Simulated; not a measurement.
Run report: NiTe, single-point calculation

System: NiTe (4 atoms in the cell).
Method: DFT LDA, scalar-relativistic, plane waves, PAW, no spin polarisation.

The structure derives from an entry of the Crystallography Open Database.

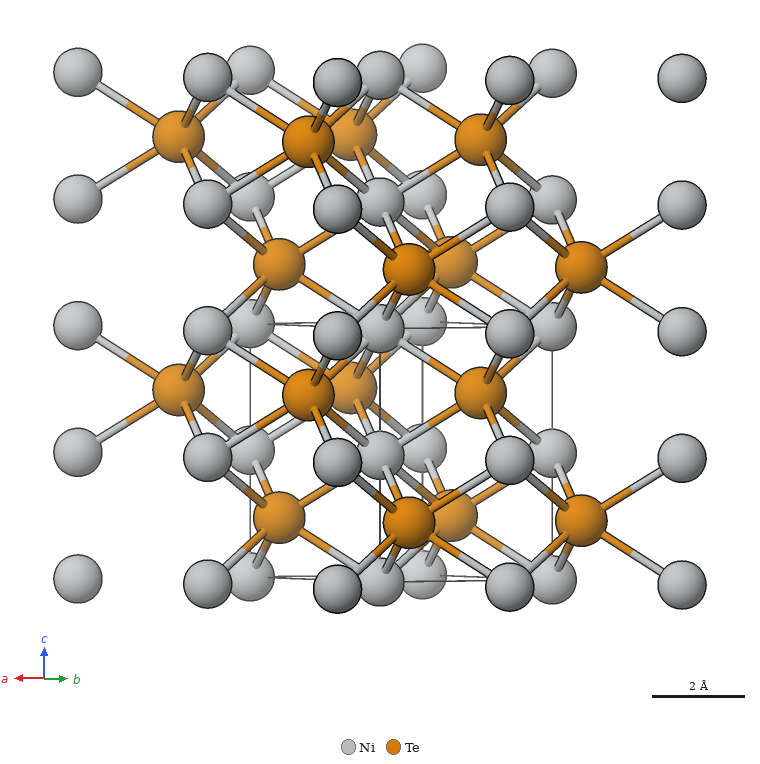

Figure 1. The input geometry (ball-and-stick view of the cell of the calculation, repeated 2 × 2 × 2, seen at an oblique angle).

**Input file**
```yaml
crystal:
  lattice:
    - [3.9324323915, 0.0, 0.0]
    - [-1.9662161958, 3.4055863497, 0.0]
    - [0.0, 0.0, 5.554560753]
  atoms:
    - { symbol: Ni, position: [0.0, 0.0, 0.0] }
    - { symbol: Ni, position: [0.0, 0.0, 0.5] }
    - { symbol: Te, position: [0.3333333333, 0.6666666667, 0.25] }
    - { symbol: Te, position: [0.6666666667, 0.3333333333, 0.75] }
basis:
  ecutwfc: 520.0
kpoints:
  mp_grid: { grid: [15, 15, 10] }
hamiltonian:
  xc: lda
  pseudopotentials: { kind: paw }
scf:
  occupations: { method: gaussian, width: 0.15 }
output:
  forces: true
  stress: true
  eigenvalues: true
```

Run on 4 threads of Arm Neoverse N1, 98 GiB of memory available, shared host.

Launched with:
```bash
dft run input.yaml --threads 4 --pin off --max-ram 8192MiB --backend cpu --events-out ev --progress --plain --runs-dir out
```

**Output**
```
Engine: dft, aarch64-unknown-linux-gnu
Pseudopotentials: kind: paw
Pseudopotential: Ni, paw, valence charge 18, recommended cutoff 420 eV (normal), Ni.paw
Pseudopotential: Te, paw, valence charge 16, recommended cutoff 420 eV (normal), Te.paw
Functional definition: SPW92
  exchange = slater_x
  correlation = pw_c
Crystal: 4 atoms, lattice volume = 74.388 Å³
Basis set: ecut = 520 eV, 2007 PW (Γ)
Bands: 41, of which v1, the nominal top of the filled ones, is band 34 counted from 1 (33 counted from 0)
Symmetry: 24 space group operations
Space group: P63/mmc (ITA 194), of the structure as read, at distance tolerance 4.2e-5 Å
k-points: 162 of 2250
Non-local potential: Ni, projectors of the file, l = 0: 3, l = 1: 2, l = 2: 3, l = 3: 1
Non-local potential: Te, projectors of the file, l = 0: 2, l = 1: 2, l = 2: 2, l = 3: 2
PAW form: soft (Blöchl's): semilocal exchange-correlation on the pseudo side does not see the compensation charge
PAW frozen core: Ni, regenerated for the run's functional, and the local potential with it (the file was generated under x = pbe(κ = 0.804, μ = 0.2195149727645171), c = pbe(β = 0.06672455060314922))
PAW frozen core: Te, regenerated for the run's functional, and the local potential with it (the file was generated under x = pbe(κ = 0.804, μ = 0.2195149727645171), c = pbe(β = 0.06672455060314922))
PAW one-centre angular grid: Ni, 590 points (default); XC on 64 Gauss nodes
PAW one-centre angular grid: Te, 590 points (default); XC on 64 Gauss nodes
Initial density: superposition of atomic densities (neutral atoms: chi_scale 0, normalization atom), corrected by the library's trained network
Initial wavefunctions: pseudopotential atomic-orbital guess
Functional: x = slater, c = lda
SCF iter   1: F=—  HF=-25201.889640 eV  |F-HF|=—  |Δ(HF+E_count)|=         —  Δρ=1.47e-2  dr2=7.20e-2  ethr=1.77e-3  ⟨swp⟩=6.7  Hψ=26488  notcnv=0
preconditioner: auto → LDOS  [metal: Δε(μ)=0.007 eV  Ē_g=7.908 eV  σ=0.150 eV  W_gap=0.02  n_scr=22 (ndim 8)  ℏωp=24.4 eV  f_vac=0.010  D(μ)=2.66/eV (n_scr^D=22)  β→1.0]
SCF iter   2: F=—  HF=-25201.893531 eV  |F-HF|=—  |Δ(HF+E_count)|=   3.89e-3  Δρ=1.43e-2  dr2=7.79e-2  ethr=1.06e-4  ⟨swp⟩=2.0  Hψ=14303  notcnv=0  defer=267
SCF iter   3: F=—  HF=-25201.877762 eV  |F-HF|=—  |Δ(HF+E_count)|=   1.58e-2  Δρ=7.07e-3  dr2=2.36e-2  ethr=1.06e-4  ⟨swp⟩=2.0  Hψ=12425  notcnv=0  defer=267
SCF iter   4: F=—  HF=-25201.875675 eV  |F-HF|=—  |Δ(HF+E_count)|=   2.09e-3  Δρ=3.81e-3  dr2=6.63e-3  ethr=3.48e-5  ⟨swp⟩=1.0  Hψ=6373  notcnv=0  defer=267
SCF iter   5: F=—  HF=-25201.874721 eV  |F-HF|=—  |Δ(HF+E_count)|=   9.53e-4  Δρ=6.80e-4  dr2=2.36e-4  ethr=9.75e-6  ⟨swp⟩=2.0  Hψ=7555  notcnv=0  defer=267
SCF iter   6: F=—  HF=-25201.874686 eV  |F-HF|=—  |Δ(HF+E_count)|=   3.55e-5  Δρ=3.60e-5  dr2=3.92e-7  ethr=3.47e-7  ⟨swp⟩=2.0  Hψ=8440  notcnv=0  defer=267
SCF iter   7: F=—  HF=-25201.874704 eV  |F-HF|=—  |Δ(HF+E_count)|=   1.82e-5  Δρ=7.92e-6  dr2=1.96e-8  ethr=1.47e-10  ⟨swp⟩=10.2  Hψ=37137  notcnv=0
SCF iter   8: F=-25201.874704 eV  HF=-25201.874704 eV  |F-HF|=2.91e-11  |Δ(HF+E_count)|=   1.60e-9  Δρ=1.30e-6  dr2=4.27e-10  ethr=2.88e-11  ⟨swp⟩=2.5  Hψ=20248  notcnv=0
SCF 1 converged in 8 iterations: F = -25201.874704 eV  dr2 = 4.27e-10
  greatest PAW one-centre occupation: 1.002 electrons in one spin orbital (limit 2), on the Ni atom at site 1 (counted from 0), in its partial waves of l = 1
SCF converged after 8 iterations
Free energy (F): -25201.874704 eV
Harris-Foulkes:  -25201.874704 eV  (|F-HF|=2.91e-11)
Internal energy: -25201.845304 eV  (E = F + TS)
E sigma→0 (E₀):  -25201.860004 eV
Entropy (-TS):   -0.029400 eV (-7.350 meV/atom)
Fermi energy:    14.144177 eV
--- Per-component energies (eV) ---
  E_band       = -1076.947358
  E_kinetic    = 936.829625
  E_local      = -10396.899266  (includes V_loc(G=0)·N_el)
  E_nonlocal   = 682.447258
  E_hartree    = 4985.783362
  E_xc         = -416.998303
  E_vxc        = -428.953282  (∫ρ·V_xc dr)
  E_paw        = -12160.358376  (= ΣΔE_a)
  E_vpaw       = -1841.937297  (= ΣTr[D̂ρ^β])
  E_aug_tail   = 0.000400  (compensation charges beyond the density's cutoff)
  E_ewald      = -8834.875567
  E_core_change = 2.225563  (= ΣΔE_core)
  E_smearing   = -0.029400  (= −TS)
  E_closure    = -0.000000  (closes the sum)
  Σ components = -25201.874704   (vs F -25201.874704, Δ=0.00e0)
--- Forces (eV/Å), atoms counted from 1 ---
  atom   1  Ni     0.00000000    -0.00000000     0.00000000
  atom   2  Ni     0.00000000     0.00000000     0.00000000
  atom   3  Te    -0.00000000    -0.00000000    -0.00000000
  atom   4  Te     0.00000000     0.00000000     0.00000000
  max |Σ_I F_I| component: 2.89e-19 eV/Å
--- Stress (GPa, compression-positive) ---
       -5.636371       0.000000      -0.000000
        0.000000      -5.636371      -0.000000
       -0.000000      -0.000000     -11.494123
  P = ⅓ Tr σ = -7.5890 GPa (-75.890 kbar)
--- Band table (eV; the first three rows and the last of 162) ---
  k-point 0: bands = ["-88.1192", "-88.1166", "-48.9821", "-48.9821", "-48.9790", "-48.9790", "-48.9664", "-48.9307", "-23.2888", "-23.2888", "-23.2822", "-23.2817", "-23.2734", "-23.2734", "-23.2706", "-23.2706", "-23.2702", "-23.2702", "0.0131", "2.7911", "7.2215", "10.0636", "10.0636", "11.3748", "11.8974", "11.8974", "12.1197", "12.1197", "12.7791", "12.7791", "13.3482", "13.3482", "13.7429", "15.1805", "15.6169", "15.6169", "16.6853", "17.6987", "19.5074", "19.5074", "21.5204"]
  k-point 1: bands = ["-88.1191", "-88.1167", "-48.9820", "-48.9820", "-48.9790", "-48.9790", "-48.9655", "-48.9316", "-23.2885", "-23.2885", "-23.2821", "-23.2817", "-23.2743", "-23.2743", "-23.2701", "-23.2701", "-23.2700", "-23.2700", "0.0555", "2.6573", "7.4220", "10.0942", "10.0942", "11.3926", "11.9139", "11.9139", "12.0047", "12.0047", "12.7068", "12.7068", "13.5265", "13.5265", "13.6767", "14.8661", "15.5957", "15.5957", "16.7756", "17.8983", "19.4708", "19.4708", "21.2451"]
  k-point 2: bands = ["-88.1189", "-88.1169", "-48.9818", "-48.9818", "-48.9793", "-48.9793", "-48.9630", "-48.9341", "-23.2877", "-23.2877", "-23.2821", "-23.2817", "-23.2761", "-23.2761", "-23.2698", "-23.2698", "-23.2693", "-23.2693", "0.1821", "2.3186", "7.9572", "10.1855", "10.1855", "11.4288", "11.7309", "11.7309", "11.9625", "11.9625", "12.5998", "12.5998", "13.5001", "13.8801", "13.8801", "14.1654", "15.5289", "15.5289", "17.0287", "18.2687", "19.3925", "19.3925", "20.7167"]
  k-point 161: bands = ["-88.1179", "-88.1179", "-48.9809", "-48.9809", "-48.9808", "-48.9808", "-48.9485", "-48.9485", "-23.2874", "-23.2874", "-23.2825", "-23.2825", "-23.2736", "-23.2736", "-23.2673", "-23.2673", "-23.2671", "-23.2671", "2.4103", "2.4103", "8.2231", "8.2231", "8.4719", "8.4719", "11.0036", "11.0036", "12.3097", "12.3097", "12.3395", "12.3395", "12.7007", "12.7007", "12.8781", "12.8781", "15.9983", "15.9983", "19.2923", "19.2923", "19.6370", "19.6370", "21.7671"]
```

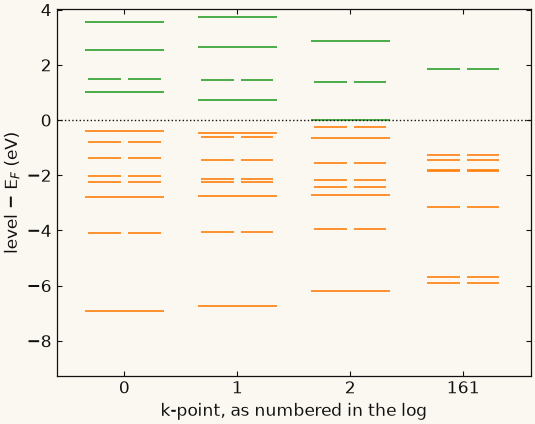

Figure 2. Kohn–Sham levels near the Fermi level (dotted) at the few k-points that the log prints; levels within 0.02 eV of each other stand side by side. The system is metallic on the full mesh.

**Results in brief**

| quantity | value |
| --- | --- |
| outcome | converged |
| space group (tolerance 0.01 Å) | P6₃/mmc (194) |
| electrons treated | 68 |
| free energy | −25201.8747 eV |
| Fermi energy | 14.144 eV |
| gap on the k-point mesh | none (metallic) |
| pressure | −7.59 GPa |
| largest force (length of the vector) | under 0.001 eV/Å |
| wall time | 23 s (CPU time 88 s) |
| peak memory | 0.74 GiB |

**Remarks**

The run has no spin polarisation, so a magnetic state may lie lower.
